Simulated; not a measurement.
**ZnPd(001) (P4/mmm bulk, 8 atomic planes (those closer than 0.6 Å count as one), 12 Å, Pd-terminated): images, spectra and barriers**

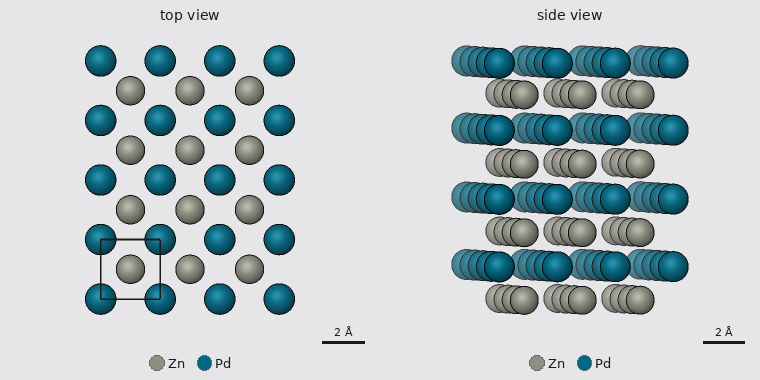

The relaxed structure from above and from the side.

Level of theory: DFT PBE, scalar-relativistic, plane waves, PAW. Cutoff 420 eV, 17 × 17 k-points, Gaussian smearing 0.1 eV, dipole correction. The slab is a cut without reconstruction beyond its cell, at the source's lattice constants, with its lower half held fixed and the rest relaxed. No spin polarisation. The run couldn't confirm all of its levels under its output density. The run warns that the functional's potential is rough in the thin density of the vacuum, where the tip is; weak contrasts and barriers may feel it.

The STM signal is simulated in the Tersoff–Hamann approximation. Bias windows are sharp sums over the levels of the k mesh.

```
CELL_PARAMETERS angstrom
2.89914 0.00000 0.00000
0.00000 2.89914 0.00000
0.00000 0.00000 28.71100
ATOMIC_POSITIONS crystal
Zn 0.50000 0.50000 0.29605
Pd 0.00000 0.00000 0.35432
Zn 0.50000 0.50000 0.41259
Pd 0.00000 0.00000 0.47086
Zn 0.50000 0.50000 0.53088
Pd 0.00000 0.00000 0.58973
Zn 0.50000 0.50000 0.65041
Pd 0.00000 0.00000 0.70553
```

Part 1: One image

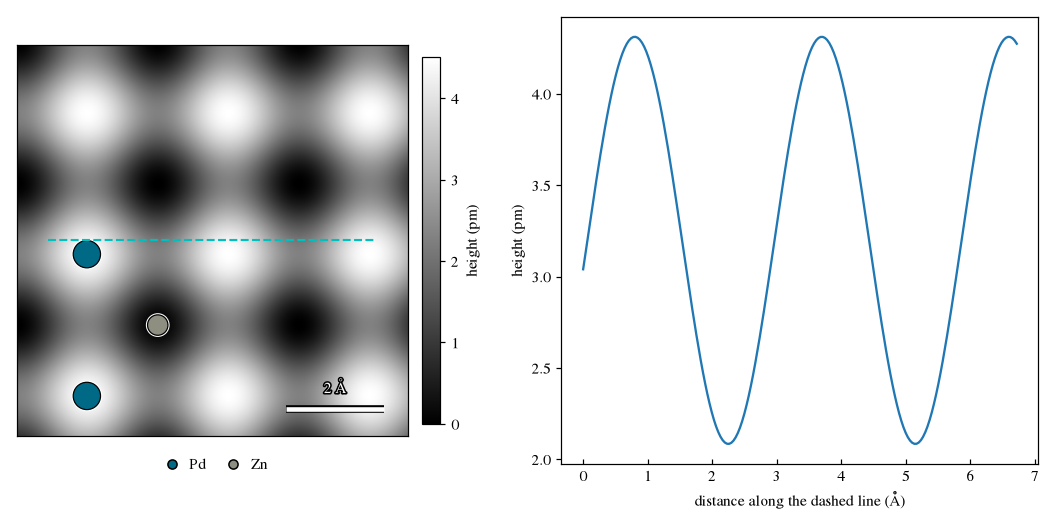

Constant-current image at a set point of 2.8 × 10⁻⁵ e/Å³ of this surface, sample bias −1.00 V. The atoms seen from above are drawn over one corner (deeper ones smaller). The right panel is the profile along the dashed line.

Q: Assign the bright and dark features to the surface structure.

A: The brightest spots lie over the top Pd atoms; the darkest points are over the sites above the Zn atoms 1.6 Å below the top plane. The corrugation is 5 pm at a mean tip height of 4.0 Å. So weak a contrast (5 pm) depends on the k-mesh and on the tip.

Part 2: Approach curves

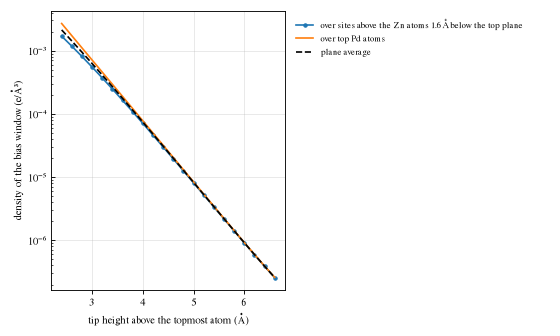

Approach curves over this surface at a sample bias of +1.50 V.

Q: Estimate the decay constant and the apparent barrier, and compare with the vacuum level, which the run puts 4.86 eV above zero bias.

A: Near 4 Å the plane average falls as exp(−2.17 z/Å), a factor of 8.8 per ångström, which gives an apparent barrier of 4.5 eV (0.952 eV Å² times the slope squared). The upper edge of the window lies 3.36 eV under the vacuum level. The apparent barrier is above 3.36 eV. At 4 Å the 0.50 eV of states nearest the upper edge carry 35 % of the density.

Part 3: States by depth

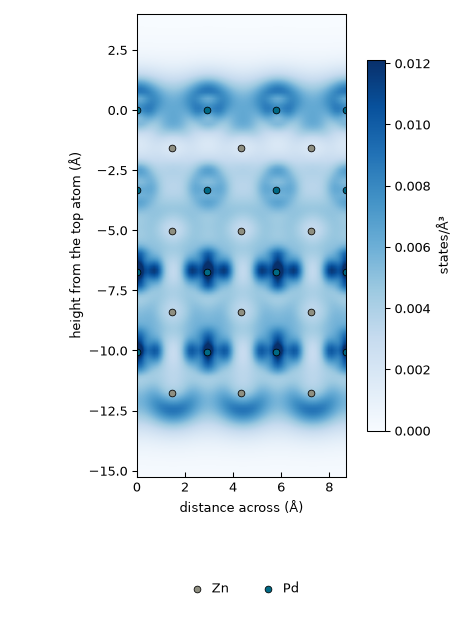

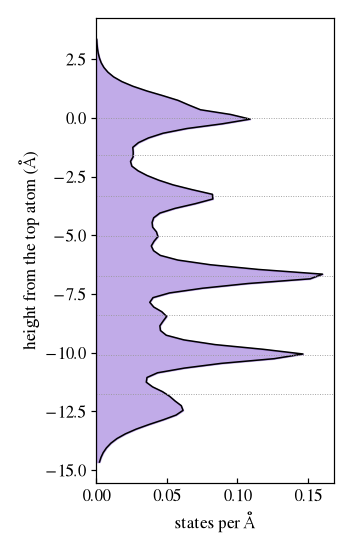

Density of all states between +0.25 and +0.50 eV (zero: the Fermi level) of this surface: side view, averaged along the second cell vector, and the full density summed over planes, the part near the nuclei included (dotted lines mark the atomic planes).

The first picture shows the smooth PAW orbitals' density alone, which lacks about 23 % of these states' charge, near the nuclei; the shares below count all of it.

Q: How is this energy window spread over the atomic planes?

A: The window holds 0.89 states per cell. Shares by plane (space cut midway between planes), top to bottom: Pd 17 %, Zn 5 %, Pd 12 %, Zn 8 %, Pd 19 %, Zn 8 %, Pd 17 %, Zn 14 %; the outer planes' shares include the vacuum, and density in a gap between layers is shared out between the planes on either side.

Of two timed runs behind this (inputs of 8 atoms), the shorter needed 61 s of wall time and the longer 71 s, on 2 threads of Arm Neoverse V1. For example: PBE relaxation, 61 s. Launch command: `dft run input.yaml --threads 2 --pin off --max-ram 4423MiB --backend cpu --events-out ev --progress --plain --runs-dir out`. The hosts were shared, so the times are rough. The program was a development build.
